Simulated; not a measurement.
Consider Li2Mg6CO (slab).

```xyz
10
Lattice="4.8655 0.0000 0.0000 0.0000 4.8655 0.0000 0.0000 0.0000 23.6547" Properties=species:S:1:pos:R:3 pbc="T T T"
Mg    2.4327    0.0000    4.0000
Mg    0.0000    2.4327    4.0000
Li    0.0000    0.0000    5.7202
Mg    2.4327    2.4327    5.7202
Mg    0.0000    2.4327    7.5028
Mg    2.4327    0.0000    7.5028
Li    2.4327    2.4327    9.3015
Mg    0.0000    0.0000    9.3046
O     2.4327    0.0000   12.5015
C     2.4327    0.0000   13.6516
```

Not relaxed (largest force 1.5 eV/Å).

Method: DFT PBE+D3(BJ), scalar-relativistic, plane waves, PAW.

### Predict the valence pseudo-density and electron localisation function between the atoms.

C–O (1.15 Å): ρ at the midpoint is about 4 e/Å³; the ELF peaks at about 0.85 between the atoms.
Mg–Mg (2.98 Å): ρ is about 0.12 e/Å³ halfway; the ELF peaks at about 0.60 between the atoms.
Li–Mg (3.03 Å): ρ at the midpoint is about 0.08 e/Å³, with its minimum of 0.06 e/Å³ about 1.0 Å from Li; the ELF reaches about 0.50 near the midpoint.
Mg–Mg (3.02 Å): ρ at the midpoint is about 0.11 e/Å³; the ELF reaches about 0.60 near the midpoint.

### Does the calculation give a band gap?

It is metallic or semimetallic at this level of theory: no gap opens.

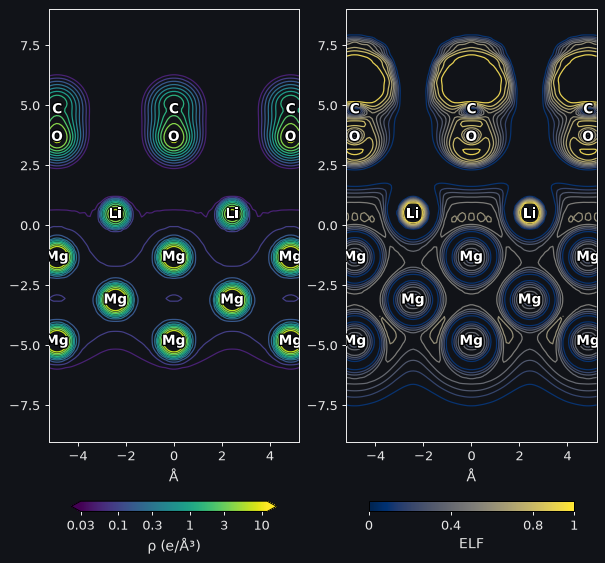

Computed valence pseudo-density and electron localisation function on the (100) plane of the calculation cell, a cut from vacuum to vacuum, in this order. 

Core electrons are frozen (PAW), and the valence fields are smoothed inside the atomic spheres.

The PBE+D3(BJ) single point behind this (10 atoms in its input) took 55 s (wall time) on one thread of Arm Neoverse V1, with a peak memory of 0.73 GiB. The command was `dft run input.yaml --threads 1 --pin off --max-ram 3072MiB --backend cpu --events-out ev --progress --plain --runs-dir out`. The host was shared, and the program was a development build.
